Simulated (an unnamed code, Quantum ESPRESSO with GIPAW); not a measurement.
# Al₂O₃: the ¹⁷O central transition at 11.7 and 23.5 T

Al₂O₃, hexagonal, space group P6̄m2 (No. 187). The magnetic shielding tensors come from a GIPAW calculation (PBEsol, Quantum ESPRESSO), after the atoms had been relaxed in the given cell. The field gradients at the nuclei come from a PBEsol calculation by the unnamed code on the same atoms. ¹⁷O has spin 5/2. Drawn is its central transition under fast spinning, to second order in the quadrupolar coupling, with 1.7 ppm of broadening; dotted lines mark the isotropic shifts.

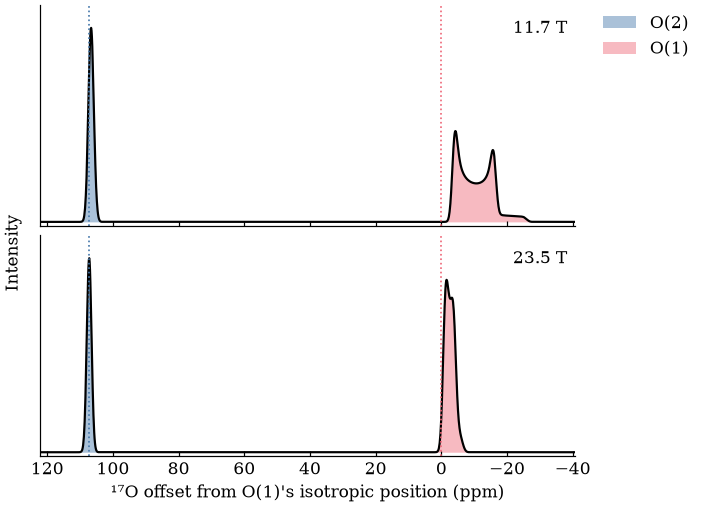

| site | neighbours | atoms in the computed cell | offset (ppm) | C_Q (MHz) | η |
| --- | --- | --- | --- | --- | --- |
| O(2) | six Al at 2.17 Å | 1 | 107.4 | 0.78 | 0.00 |
| O(1) | three Al at 1.79 Å | 2 | 0.0 | 2.81 | 0.00 |

The steps and horns of the line aren't separate sites; they belong to crystallites turned differently against the field. The second-order effect pulls the line to the right of its isotropic position, the centre of gravity of O(1) by 10.4 ppm at 11.7 T and by 2.6 ppm at 23.5 T. In ppm it falls with the square of the field, so the line also narrows by the same factor, 4.0. O(1) has the larger coupling and therefore the broader line of the two. This is not the usual form of Al₂O₃, which has the space group R3̄c.

Measured cost of this study's runs, whether or not they are used above (PBEsol, Al2O3, 5 atoms, k-mesh 7×7×2), on shared hosts:

| program | run | cutoff | hardware | wall time |
| --- | --- | --- | --- | --- |
| unnamed code | SCF and fields at the nuclei | 420 eV | 4 threads of AMD EPYC 9R45 (Zen 5) | 0.31 s |

Each time is that of one step. Some steps read the files of earlier runs, which need not all be listed here.

[This study's Quantum ESPRESSO runs used a patched development version (8.0dev).]
